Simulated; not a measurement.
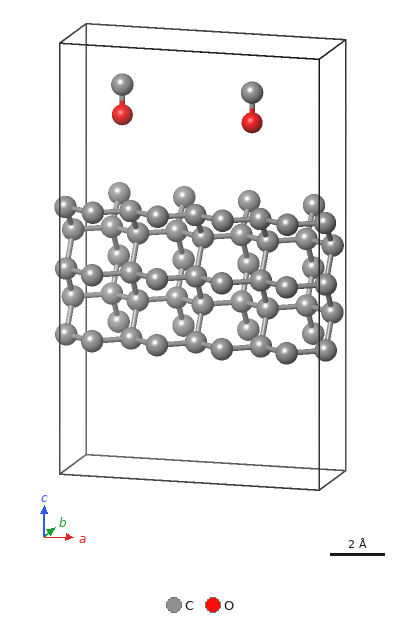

Figure 1. The structure as given in the input (ball-and-stick view of the 2 × 1 repeat of the cell, with the vacuum cut short, seen slightly off an axis). An atom can appear more than once, as a periodic image. Near neighbours in the periodic cell (some may lie outside the picture): C has 3 C at 1.43 to 1.54 Å; C has 4 C at 1.48 to 1.59 Å; O has 1 C at 1.15 Å; C has 1 O at 1.15 Å.

**Single-point calculation, with input and output: C21O**

The run: single-point calculation of C21O (slab, 22 atoms in the cell). Method and program: DFT PBE+D3(BJ), scalar-relativistic, plane waves, PAW, PAW set soft_1, no spin polarisation.

The structure derives from an entry of the Crystallography Open Database. Figures and captions count atoms from 1; the log counts them from 0 in places.

## Input file
```yaml
crystal:
  lattice:
    - [5.0304222913, 0.0, 0.0]
    - [0.0, 3.5570457144, 0.0]
    - [0.0, 0.0, 23.4251415636]
  atoms:
    - { symbol: C, position: [0.25, 0.0, 0.1707567055] }
    - { symbol: C, position: [0.75, 0.0, 0.1707567055] }
    - { symbol: C, position: [0.0, 0.25, 0.1707567055] }
    - { symbol: C, position: [0.5, 0.25, 0.1707567055] }
    - { symbol: C, position: [0.0, 0.5, 0.2244428517] }
    - { symbol: C, position: [0.5, 0.5, 0.2244428517] }
    - { symbol: C, position: [0.25, 0.75, 0.2244428517] }
    - { symbol: C, position: [0.75, 0.75, 0.2244428517] }
    - { symbol: C, position: [0.25, 0.0023818349, 0.2779881475] }
    - { symbol: C, position: [0.75, 0.0023818349, 0.2779881475] }
    - { symbol: C, position: [0.0, 0.2476181651, 0.2779881475] }
    - { symbol: C, position: [0.5, 0.2476181651, 0.2779881475] }
    - { symbol: C, position: [0.0, 0.5094747643, 0.3331640773] }
    - { symbol: C, position: [0.5, 0.5094747643, 0.3331640773] }
    - { symbol: C, position: [0.25, 0.7405252357, 0.3331640773] }
    - { symbol: C, position: [0.75, 0.7405252357, 0.3331640773] }
    - { symbol: C, position: [0.25, 0.0286707462, 0.3788724836] }
    - { symbol: C, position: [0.75, 0.0286707462, 0.3788724836] }
    - { symbol: C, position: [0.0, 0.2213292538, 0.3788724836] }
    - { symbol: C, position: [0.5, 0.2213292538, 0.3788724836] }
    - { symbol: O, position: [0.375, 0.5286707462, 0.5240156833] }
    - { symbol: C, position: [0.375, 0.5286707462, 0.5731082362] }
basis:
  ecutwfc: 420
kpoints:
  mp_grid: { grid: [5, 8, 1] }
hamiltonian:
  xc: pbe
  pseudopotentials: { kind: paw, paw: { folder: soft_1 } }
  dispersion: d3bj
scf:
  occupations: { method: gaussian, width: 0.05 }
output:
  forces: true
  eigenvalues: true
  write_density: true
  write_potential: true
  elf: true
  volumetric_format: npy
efield:
  axis: 3
  dipole_correction: true
  ramp_width: 0.04
```

Run as:
```bash
dft run input.yaml --threads 2 --pin off --max-ram 6144MiB --backend cpu --events-out ev --progress --plain --runs-dir out
```

## The program's output
```
Engine: dft, aarch64-unknown-linux-gnu
Pseudopotentials: kind: paw
Pseudopotential: C, paw, valence charge 4, recommended cutoff 420 eV (normal), [file]
Pseudopotential: O, paw, valence charge 6, recommended cutoff 420 eV (normal), [file]
Functional definition: PBE
  parameter kappa = 0.804
  parameter beta = 0.06672455060314922
  exchange = pbe_x(kappa = kappa, mu = beta*pi^2/3)
  correlation = pbe_c(beta = beta)
Crystal: 22 atoms, lattice volume = 419.156 Å³
Basis set: ecut = 420 eV, 8189 PW (Γ), exchange–correlation on 72×48×320 points (8 copies of the dense FFT grid, shifted against one another)
Bands: 67, of which v1, the nominal top of the filled ones, is band 45 counted from 1 (44 counted from 0)
Symmetry: 1 space group operations
Space group: P1 (ITA 1), of the structure as read, at distance tolerance 7.5e-5 Å
k-points: 21 of 40 (time reversal used)
Non-local potential: C, projectors of the file, l = 0: 2, l = 1: 2, l = 2: 1
Non-local potential: O, projectors of the file, l = 0: 2, l = 1: 2, l = 2: 1
PAW form: soft (Blöchl's): semilocal exchange-correlation on the pseudo side does not see the compensation charge
PAW one-centre angular grid: C, 110 points (default); XC on 64 Gauss nodes
PAW one-centre angular grid: O, 110 points (default); XC on 64 Gauss nodes
Initial wavefunctions: pseudopotential atomic-orbital guess
Functional: x = pbe(κ = 0.804, μ = 0.2195149727645171), c = pbe(β = 0.06672455060314922)
SCF iter   1: F=—  HF=-5829.576860 eV  |F-HF|=—  |Δ(HF+E_count)|=         —  Δρ=7.77e-2  dr2=2.11e1  ethr=3.10e-3  p=-0.000 e·Å  D=-8.33e-8 V/Å  ΔV_dip=0.00 eV  dr2_dipole=1.95e-1  V_vac-E_F(+/−)=8.38/8.38 eV  ⟨swp⟩=7.8  Hψ=8661  notcnv=0  defer=143
efield: sawtooth ramp at fractional position 0.8519 (placed from the atoms, in the widest stretch of the axis that holds none; the zero of the levels goes with the place), width 0.0400; the density the first Hamiltonian is built on has a dipole p = -0.000 e·Å; the dipole correction subtracts the counter field D = -8.33e-8 V/Å, which shifts the + side's vacuum level by +0.00 eV against the − side's; the planar-averaged density in the ramp window peaks in size at 1.5e-7 e/Å³
preconditioner: auto → LDOS  [insulator: Δε(μ)=0.059 eV  Ē_g=15.576 eV  σ=0.050 eV  W_gap=0.59  n_scr=58 (ndim 8)  ℏωp=17.2 eV  f_vac=0.554  D(μ)=3.73/eV (n_scr^D=10)  ε∞_Penn≈2.2  β→1.0]
SCF iter   2: F=—  HF=-5826.531592 eV  |F-HF|=—  |Δ(HF+E_count)|=    3.05e0  Δρ=6.48e-2  dr2=2.95e1  ethr=3.10e-3  p=0.424 e·Å  D=1.83e-1 V/Å  ΔV_dip=-4.29 eV  dr2_dipole=8.06e-1  V_vac-E_F(+/−)=1.99/6.28 eV  ⟨swp⟩=7.4  Hψ=4356  notcnv=0  defer=331
SCF iter   3: F=—  HF=-5825.143798 eV  |F-HF|=—  |Δ(HF+E_count)|=    1.39e0  Δρ=5.02e-2  dr2=1.11e1  ethr=3.10e-3  p=-0.137 e·Å  D=-5.91e-2 V/Å  ΔV_dip=1.38 eV  dr2_dipole=8.37e-2  V_vac-E_F(+/−)=8.03/6.65 eV  ⟨swp⟩=5.4  Hψ=4714  notcnv=0  defer=349
SCF iter   4: F=—  HF=-5822.578192 eV  |F-HF|=—  |Δ(HF+E_count)|=    2.57e0  Δρ=6.78e-3  dr2=4.85e-1  ethr=3.10e-3  p=0.034 e·Å  D=1.46e-2 V/Å  ΔV_dip=-0.34 eV  dr2_dipole=3.44e-2  V_vac-E_F(+/−)=6.19/6.53 eV  ⟨swp⟩=4.7  Hψ=3455  notcnv=0  defer=332
SCF iter   5: F=—  HF=-5822.529280 eV  |F-HF|=—  |Δ(HF+E_count)|=   4.89e-2  Δρ=2.08e-3  dr2=5.42e-2  ethr=5.39e-4  p=0.056 e·Å  D=2.41e-2 V/Å  ΔV_dip=-0.57 eV  dr2_dipole=9.21e-3  V_vac-E_F(+/−)=5.78/6.34 eV  ⟨swp⟩=2.2  Hψ=1979  notcnv=0  defer=333
SCF iter   6: F=—  HF=-5822.527716 eV  |F-HF|=—  |Δ(HF+E_count)|=   1.56e-3  Δρ=5.82e-4  dr2=2.67e-3  ethr=6.02e-5  p=0.040 e·Å  D=1.72e-2 V/Å  ΔV_dip=-0.40 eV  dr2_dipole=7.61e-5  V_vac-E_F(+/−)=5.74/6.14 eV  ⟨swp⟩=2.0  Hψ=2360  notcnv=0  defer=334
SCF iter   7: F=—  HF=-5822.527463 eV  |F-HF|=—  |Δ(HF+E_count)|=   2.53e-4  Δρ=2.36e-4  dr2=7.71e-4  ethr=2.97e-6  p=0.037 e·Å  D=1.61e-2 V/Å  ΔV_dip=-0.38 eV  dr2_dipole=3.63e-5  V_vac-E_F(+/−)=5.69/6.06 eV  ⟨swp⟩=2.1  Hψ=2044  notcnv=0  defer=334
SCF iter   8: F=—  HF=-5822.527409 eV  |F-HF|=—  |Δ(HF+E_count)|=   5.40e-5  Δρ=1.11e-4  dr2=1.56e-4  ethr=8.57e-7  p=0.034 e·Å  D=1.48e-2 V/Å  ΔV_dip=-0.35 eV  dr2_dipole=8.96e-6  V_vac-E_F(+/−)=5.70/6.04 eV  ⟨swp⟩=2.0  Hψ=1757  notcnv=0  defer=334
SCF iter   9: F=—  HF=-5822.527398 eV  |F-HF|=—  |Δ(HF+E_count)|=   1.07e-5  Δρ=3.87e-5  dr2=1.98e-5  ethr=1.73e-7  p=0.033 e·Å  D=1.41e-2 V/Å  ΔV_dip=-0.33 eV  dr2_dipole=1.93e-6  V_vac-E_F(+/−)=5.70/6.03 eV  ⟨swp⟩=2.0  Hψ=1501  notcnv=0  defer=334
SCF iter  10: F=—  HF=-5822.527545 eV  |F-HF|=—  |Δ(HF+E_count)|=   1.47e-4  Δρ=1.00e-5  dr2=4.87e-7  ethr=2.20e-8  p=0.032 e·Å  D=1.40e-2 V/Å  ΔV_dip=-0.33 eV  dr2_dipole=3.36e-8  V_vac-E_F(+/−)=5.70/6.03 eV  ⟨swp⟩=2.0  Hψ=1987  notcnv=0  defer=334
SCF iter  11: F=-5822.527546 eV  HF=-5822.527546 eV  |F-HF|=6.24e-8  |Δ(HF+E_count)|=   3.99e-7  Δρ=3.26e-6  dr2=4.89e-8  ethr=1.11e-10  p=0.032 e·Å  D=1.40e-2 V/Å  ΔV_dip=-0.33 eV  dr2_dipole=4.25e-9  V_vac-E_F(+/−)=5.70/6.03 eV  ⟨swp⟩=39.9  Hψ=20379  notcnv=0
SCF 1 converged in 11 iterations: F = -5822.527546 eV  dr2 = 4.89e-8
  greatest PAW one-centre occupation: 0.892 electrons in one spin orbital (limit 2), on the O atom at site 20 (counted from 0), in its partial waves of l = 0
```

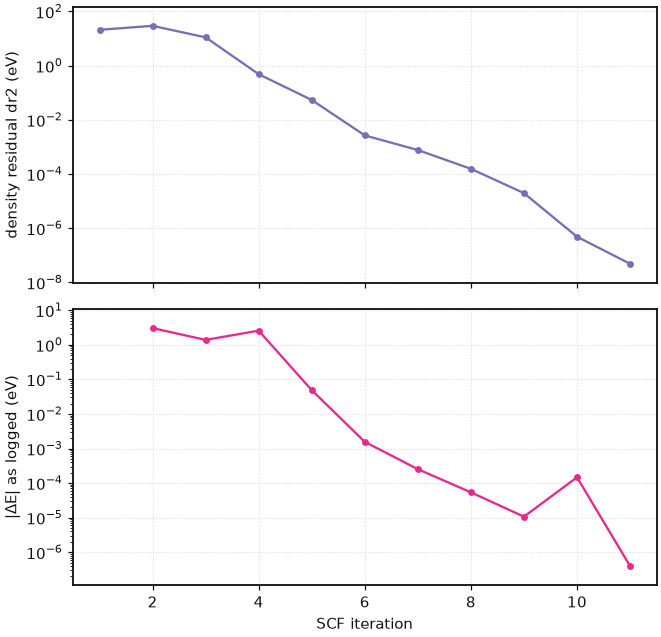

Figure 2. Convergence of the self-consistent field: density residual dr2 and size of the energy change against the SCF iteration. The residual falls almost steadily, with no more than small rises.

```
WARN: The output density's exchange-correlation potential varies sharply where the density is thin. Do not read a vacuum level from v_tot or v_xc, or from such a field of the output density. On a cell that repeats whose density bears no net charge and no dipole along the vacuum's axis use v_es (v_loc + v_h of the components); under efield.dipole_correction with no amplitude use v_es + v_field, which holds any external_charges[].barrier, or the levels of the report's work_function block, which leave it out; under a non-zero efield.amplitude the vacuum is tilted and has no level; on a cell that repeats and bears such a dipole with no correction it is tilted too, and efield.dipole_correction with no amplitude gives each side of its ramp a level where efield: is served; in a cell that repeats whose density bears a net charge (total_charge, or a fill off its count) it is curved and has none; of a slab under crystal.periodic whose density bears no net charge use v_es, which has a level on each side, short of where the two are joined; of another it falls or rises all the way out and has none; of a slab beside external_charges read slab_vacuum_level instead, which it has where they leave it neutral. The grid or the basis barely resolves most such structure, and the values can differ between equally converged runs; as a rule a tighter scf.convergence.dr2_threshold does not remove it. Where the density itself ripples (under the LDA too) a higher basis.ecutwfc lessens it. The files hold the spikes' plane waves up to the density's cutoff. Files: v_tot_of_output_density and the like, and their columns of v_z.tsv (output.write_potential); v_xc_of_output_density and the like, and their columns of v_comp_z.tsv (output.write_potential_components). Measured: with its Gaussian average of σ = 0.25 Å subtracted twice, the exchange-correlation potential is over 0.1 eV at 1570 of the grid points where the equally averaged density (valence and model cores) is under 1e-3 e/Å³, and 1.34 eV at the most among them, at an averaged density of 3.9e-4 e/Å³. The input density's (outcome.potential() and, of a run that writes arrays, v_tot and v_xc) is over 0.1 eV, so measured, at 1690 points of its own thin density, 1.34 eV at the most. See output.write_potential in the manual, Limitations
SCF converged after 11 iterations
Free energy (F): -5822.527546 eV
Harris-Foulkes:  -5822.527546 eV  (|F-HF|=6.24e-8)
Internal energy: -5822.522462 eV  (E = F + TS)
E sigma→0 (E₀):  -5822.525004 eV
Entropy (-TS):   -0.005084 eV (-0.231 meV/atom)
Fermi energy:    -0.015403 eV
Dipole field:    D = 0.014017 V/Å  (p = 0.032470 e·Å, saw-weighted, corrected)
Work function:   Φ+ = 5.7039 eV   Φ− = 6.0322 eV
Levels:          The Fermi level and band energies are counted from a zero that moves with the ramp; work functions are not
--- Per-component energies (eV) ---
  E_band       = -805.018388
  E_kinetic    = 2013.765492
  E_local      = -67965.854886  (includes V_loc(G=0)·N_el)
  E_nonlocal   = 542.717406
  E_hartree    = 33054.394157
  E_xc         = -1055.553879
  E_vxc        = -1303.951774  (∫ρ·V_xc dr)
  E_paw        = -2259.905117  (= ΣΔE_a)
  E_vpaw       = -202.403771  (= ΣTr[D̂ρ^β])
  E_aug_tail   = 0.001170  (compensation charges beyond the density's cutoff)
  E_efield     = 0.000228  (sawtooth field / dipole correction)
  E_vefield    = 1.929165  (∫n·V_field dr)
  E_ewald      = 29851.010208
  E_disp       = -3.097241  (pairwise vdW)
  E_smearing   = -0.005084  (= −TS)
  E_closure    = -0.000000  (closes the sum)
  Σ components = -5822.527546   (vs F -5822.527546, Δ=0.00e0)
--- Forces (eV/Å), atoms counted from 1 ---
  atom   1  C     -0.00051720     4.27301296     0.96663281
  atom   2  C      0.00013632     4.27231982     0.96839684
  atom   3  C     -0.00001253    -4.27259580     0.96864296
  atom   4  C      0.00039231    -4.27249282     0.96597097
  atom   5  C     -0.00023945     1.06075018    -0.97283158
  atom   6  C      0.00042613     1.06214243    -0.96914977
  atom   7  C     -0.00044883    -1.06174065    -0.96930663
  atom   8  C      0.00025934    -1.06056712    -0.97251681
  atom   9  C     -0.00012523     0.00145564    -0.00148905
  atom  10  C      0.00009774     0.00103624     0.00401571
  atom  11  C     -0.00009024    -0.00135220     0.00443244
  atom  12  C      0.00009813    -0.00321357    -0.00098666
  atom  13  C      0.00209324     0.00485011    -0.00105790
  atom  14  C     -0.00154997     0.00358429     0.00959553
  atom  15  C      0.00249696    -0.00052553     0.00578659
  atom  16  C     -0.00298243    -0.00400264    -0.00290552
  atom  17  C     -0.00040046     0.00300562     0.00717590
  atom  18  C     -0.00523552    -0.00160827     0.02098374
  atom  19  C      0.00476758     0.00114488     0.01593087
  atom  20  C      0.00195204    -0.01045300    -0.01282279
  atom  21  O     -0.00148153     0.00640661     1.51183703
  atom  22  C      0.00036302    -0.00118527    -1.54633346
  max |Σ_I F_I| component: 2.81e-5 eV/Å
--- Band table (eV; the first three rows and the last of 21) ---
  k-point 0: bands = ["-23.8226", "-21.5400", "-19.6639", "-17.0922", "-17.0921", "-16.6246", "-15.3212", "-15.3211", "-13.8273", "-13.1077", "-12.7584", "-12.4262", "-12.4261", "-11.0351", "-9.9675", "-9.9671", "-9.1586", "-9.1585", "-8.9696", "-8.8253", "-8.0832", "-7.9617", "-7.9616", "-7.7544", "-7.1850", "-7.1849", "-6.8489", "-6.4595", "-6.1776", "-6.1122", "-6.1120", "-6.0857", "-5.4354", "-5.0414", "-5.0412", "-4.9958", "-4.0531", "-3.8437", "-3.4991", "-2.0873", "-1.3683", "-0.8164", "-0.7251", "-0.7231", "-0.0558", "-0.0544", "0.1162", "1.4935", "3.0469", "3.3373", "3.7549", "4.7458", "4.8247", "5.3481", "5.3488", "5.4102", "5.4673", "6.1511", "6.2435", "6.2441", "6.2735", "6.5216", "6.6413", "7.4089", "7.4463", "8.1591", "8.1837"]
  k-point 1: bands = ["-23.8177", "-21.3969", "-19.5265", "-16.9676", "-16.9675", "-16.5212", "-15.2056", "-15.2055", "-14.8611", "-14.0865", "-12.3535", "-12.3534", "-11.4571", "-11.0325", "-10.5470", "-10.5469", "-9.9286", "-9.9286", "-9.2731", "-8.9473", "-7.8786", "-7.4029", "-7.4025", "-6.9266", "-6.8410", "-6.8409", "-6.7216", "-6.4482", "-6.3845", "-6.2973", "-6.2971", "-6.2640", "-5.3330", "-4.9079", "-4.9078", "-4.5289", "-4.0039", "-3.9480", "-3.5021", "-2.2852", "-1.1409", "-0.9039", "-0.6650", "-0.6634", "-0.2373", "0.0631", "0.0647", "1.4045", "2.8860", "3.0813", "3.5197", "4.7442", "5.0866", "5.6008", "5.6712", "5.7706", "5.7718", "6.1542", "6.1547", "6.3591", "6.6053", "6.7986", "6.8954", "7.3049", "7.5999", "8.2781", "8.4453"]
  k-point 2: bands = ["-23.8060", "-20.9692", "-19.1178", "-16.6088", "-16.6087", "-16.5297", "-16.2417", "-15.1077", "-14.8748", "-14.8747", "-12.2007", "-12.2005", "-11.8410", "-11.8409", "-11.4881", "-10.7919", "-10.7670", "-10.7669", "-9.1507", "-8.9128", "-7.3347", "-7.3343", "-7.2611", "-6.9207", "-6.9205", "-6.4667", "-6.4210", "-6.3663", "-6.3478", "-6.0747", "-5.5823", "-5.5821", "-5.0385", "-4.7952", "-4.7951", "-4.1165", "-3.8314", "-3.5710", "-3.4244", "-2.8195", "-1.8224", "-0.8363", "-0.4778", "-0.4768", "-0.2146", "0.3244", "0.3257", "0.9473", "2.0292", "3.0279", "3.1671", "4.9425", "5.6430", "6.1231", "6.2463", "6.2541", "6.2574", "6.6628", "6.9478", "7.0863", "7.0867", "7.3773", "7.4947", "7.6816", "8.0882", "8.6201", "8.6545"]
  k-point 20: bands = ["-23.8173", "-20.6659", "-19.7610", "-18.8122", "-17.9287", "-15.8349", "-14.9856", "-14.3054", "-14.0195", "-13.4756", "-12.8417", "-12.1511", "-11.4839", "-11.2937", "-10.9958", "-9.3320", "-9.0452", "-8.9497", "-8.9250", "-8.7313", "-8.6361", "-8.1988", "-7.4867", "-7.0950", "-7.0678", "-6.6417", "-6.6118", "-6.4851", "-6.3359", "-6.2642", "-6.0635", "-5.8691", "-5.7049", "-5.4776", "-4.9239", "-4.5971", "-4.4276", "-4.1269", "-3.9520", "-3.8756", "-3.6022", "-1.7706", "-1.2188", "-1.2109", "-1.1366", "1.0165", "1.3785", "2.2164", "2.7608", "2.8318", "3.5444", "5.1953", "5.4369", "5.7348", "5.8851", "6.5184", "6.5835", "6.6412", "7.3455", "7.6502", "7.6675", "7.7219", "7.8139", "7.8755", "8.0500", "8.3664", "8.7924"]
```

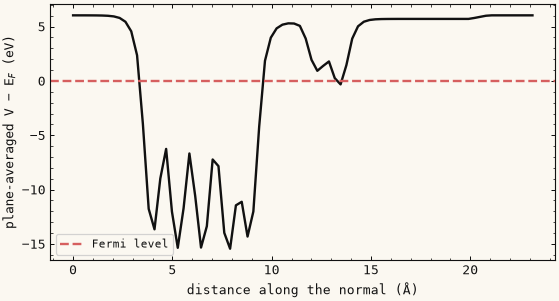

Figure 3. Plane average of the electrostatic potential energy of an electron across the cell, from the Fermi level. The vacuum level lies 5.70 eV above the Fermi level on the upper side and 6.03 eV on the lower.

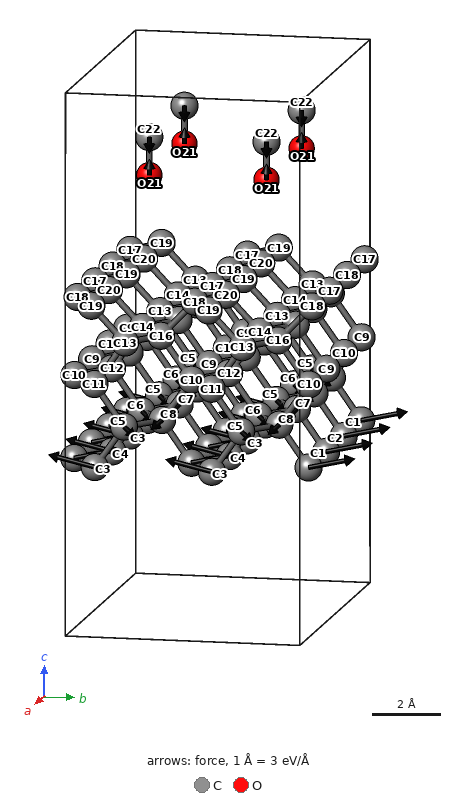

Figure 4. Forces on the atoms as black arrows (ball-and-stick view of the 2 × 2 repeat of the cell, with the vacuum cut short, seen slightly off an axis; atoms are numbered from 1 in the order of the input); the smallest are left out. The largest act on C1, C2, C3, C4 (4.38 eV/Å); C22 (1.55 eV/Å); O21 (1.51 eV/Å); C5, C6, C7, C8 (1.44 eV/Å). The geometry is not a stationary point of this energy.

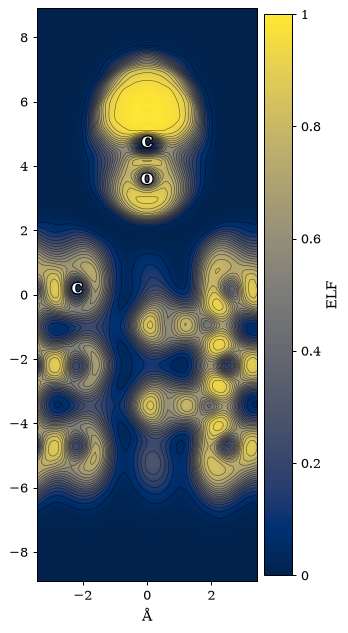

Figure 5. Electron localisation function on the (11̄0) plane of the calculation cell, a cut from vacuum to vacuum. Atoms in the plane: C and O. C–O (1.15 Å): the ELF peaks at about 0.85 between the atoms (inside overlapping PAW spheres, so only a guide); a multiple bond by its length, whose ELF region spreads away from the axis. In a PAW calculation such maps are meaningful between the atoms, not at the nuclei.

## Results in brief

| quantity | value |
| --- | --- |
| outcome | converged |
| electrons treated | 90 |
| free energy | −5822.5275 eV |
| work function, top face | 5.70 eV |
| work function, bottom face | 6.03 eV |
| Fermi energy | −0.015 eV |
| gap on the k-point mesh | none (metallic) |
| work function (upper face) | 5.70 eV |
| largest force (length of the vector) | 4.381 eV/Å |
| hardware | 2 threads of Arm Neoverse N1, 98 GiB of memory available, shared host |
| wall time | 98 s (CPU time 3.2 min) |
| peak memory | 0.9 GiB |

Warnings of the run: the exchange-correlation potential is rough where the density is thin.
